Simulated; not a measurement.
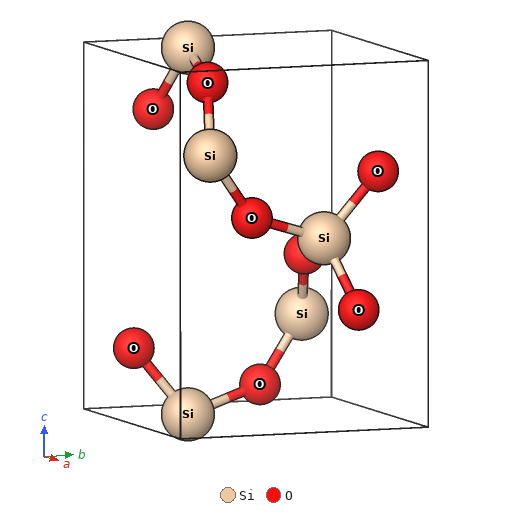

System: SiO₂, space group P4_12_12 (No. 92). The picture shows the cell.

The given structure:
```yaml
crystal:
  lattice:
    - [4.97920, 0.00000, 0.00000]
    - [0.00000, 4.97920, 0.00000]
    - [0.00000, 0.00000, 6.91495]
  atoms:
    - { symbol: Si, position: [0.69755, 0.69755, 0.50000] }
    - { symbol: Si, position: [0.80245, 0.19755, 0.75000] }
    - { symbol: Si, position: [0.19755, 0.80245, 0.25000] }
    - { symbol: Si, position: [0.30245, 0.30245, 0.00000] }
    - { symbol: O, position: [0.89074, 0.76183, 0.31855] }
    - { symbol: O, position: [0.10926, 0.23817, 0.81855] }
    - { symbol: O, position: [0.76183, 0.89074, 0.68145] }
    - { symbol: O, position: [0.26183, 0.60926, 0.06855] }
    - { symbol: O, position: [0.23817, 0.10926, 0.18145] }
    - { symbol: O, position: [0.39074, 0.73817, 0.43145] }
    - { symbol: O, position: [0.60926, 0.26183, 0.93145] }
    - { symbol: O, position: [0.73817, 0.39074, 0.56855] }
```

How it was computed, with an electronic-structure code: Born effective charges by linear response at the zone centre, in units of the proton charge, Cartesian axes of the given cell; DFT, r2SCAN, plane waves, PAW. Level: r2SCAN, no spin polarisation.

```tsv
setting	value
periodic directions	3
potentials	PAW
wave cutoff	500 eV
k mesh	4×4×4
```

Describe the result: the mean Born effective charge of each atom. The cases: Si 1; Si 2; Si 3; Si 4; O 1; O 2; O 3; O 4; O 5; O 6; O 7; O 8.

Si 1, Si 2, Si 3 and Si 4 share the largest size, 3.33 e, and the charges add up to 0.00 e. O 1, O 2, O 3, O 4, O 5, O 6, O 7 and O 8 are equally anisotropic; for O 1: its diagonal components run from −2.29 to −1.06 e. The Born charge xx, in e, is 3.352 for Si 1, 3.352 for Si 2, 3.352 for Si 3, 3.352 for Si 4, −2.291 for O 1, −2.291 for O 2, −1.061 for O 3, −1.061 for O 4, −1.061 for O 5, −2.291 for O 6, −2.291 for O 7 and −1.061 for O 8. The Born charge zz, in e, is 3.30 for Si 1, 3.30 for Si 2, 3.30 for Si 3, 3.30 for Si 4, −1.65 for O 1, −1.65 for O 2, −1.65 for O 3, −1.65 for O 4, −1.65 for O 5, −1.65 for O 6, −1.65 for O 7 and −1.65 for O 8.

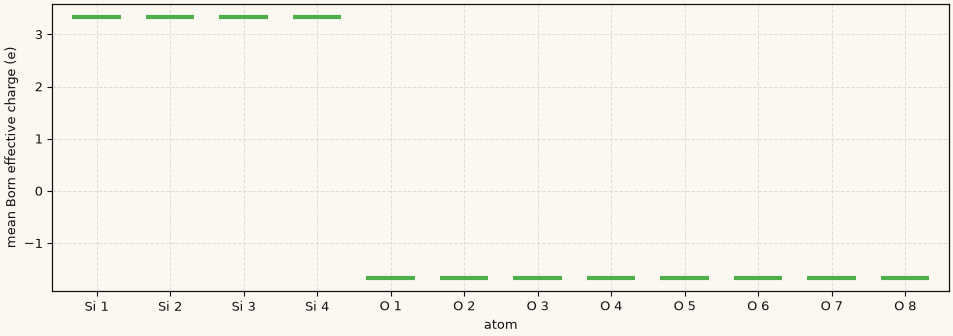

Keep in mind: empty bands loosely converged; reference bands not vouched for.

Run time: the run behind this (12 atoms in its input) took 66 s of wall time on one NVIDIA H100 GPU, with 2 threads of AMD EPYC 7R13 (Zen 3). The host was shared, so the time is rough. The program was a development build.
